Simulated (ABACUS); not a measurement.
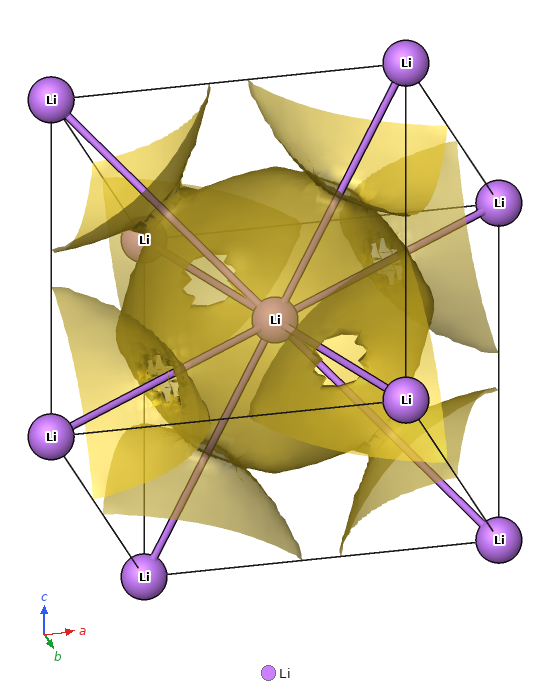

Figure. Li. Isosurface of the electron localisation function at 0.55 (yellow), seen at an oblique angle. Only the valence region is drawn (cores and ρ < 0.01 e/Å³ removed). Sticks mark near contacts.

Space group Im-3m.

These are results of ABACUS, Kohn-Sham DFT of a periodic cell, PBE, PseudoDojo NC SR 0.4.1 PBE standard, not measurements.

In a pseudopotential calculation such maps are meaningful between the atoms, not at the nuclei.

Input file:

```
INPUT_PARAMETERS
suffix              Li
calculation         scf
basis_type          lcao
pseudo_dir          ./
orbital_dir         ./
symmetry            1
dft_functional      pbe
ecutwfc             100
pseudo_rcut         10
nspin               1
nbands              6
ks_solver           genelpa
smearing_method     fd
smearing_sigma      0.00367493
scf_thr             1e-07
scf_nmax            100
mixing_type         broyden
mixing_beta         0.7
cal_force           1
cal_stress          1
out_mul             1
out_chg             1
out_pot             2
out_elf             1
```

Command:

```sh
OMP_NUM_THREADS=1 mpirun -np 4 abacus > log
```

Below, planes, directions and counts refer to the conventional cell (a = 3.51 Å, b = 3.51 Å, c = 3.51 Å, α = 90.00°, β = 90.00°, γ = 90.00°).

> What do the ELF domains correspond to?

The ELF exceeds this value in one network that runs through the whole crystal, counted in one cell of 2 atoms. Regions shared between cells count once. There are no localised bonds or lone pairs at this value.

Values along the shortest contacts:
Li–Li (3.04 Å): the ELF reaches about 0.55 near the midpoint.

Timing: the PBE single point behind this took 3.3 s (wall time) on 4 MPI ranks of AMD EPYC 7B13 (Zen 3). The host was shared with other jobs.
